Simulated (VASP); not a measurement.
# Counting the atoms in a cell of W₂B

W₂B (space group I4/mcm, No. 140), with a = 5.549 Å and c = 4.740 Å. Cell and atoms were relaxed with r²SCAN in VASP.

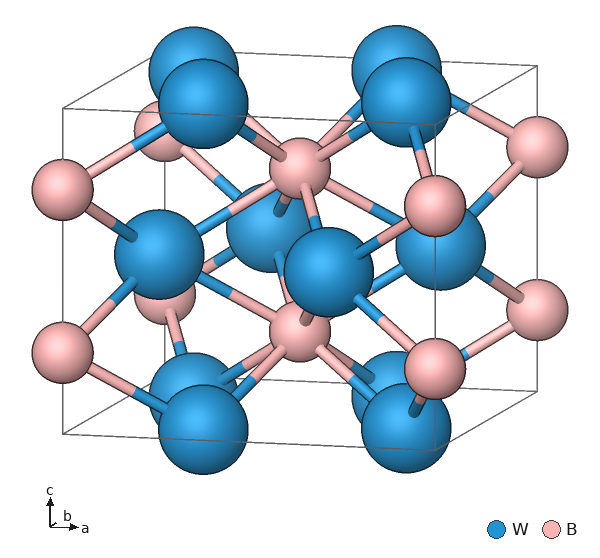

An atom on a face belongs half to this cell, one on an edge a quarter and one at a corner an eighth, since the neighbouring cells share it. That gives:

| element | place | drawn | share of each | atoms |
| --- | --- | --- | --- | --- |
| W | on a face | 8 | 1/2 | 4 |
| W | inside | 4 | 1 | 4 |
| B | on an edge | 8 | 1/4 | 2 |
| B | inside | 2 | 1 | 2 |

So the cell holds 8 W and 4 B, which is four formula units of W₂B.

Its volume is 145.97 Å³ and the atoms in it weigh 1513.96 u, so the density is 1513.96 × 1.6605 / 145.97 = 17.22 g/cm³.

The run (VASP, cell relaxation, r2SCAN, BW2, 6 atoms, k-mesh 5×5×5, cutoff 520 eV) took 59 s on 4 MPI ranks of Intel Xeon 6975P-C (Granite Rapids), shared host.
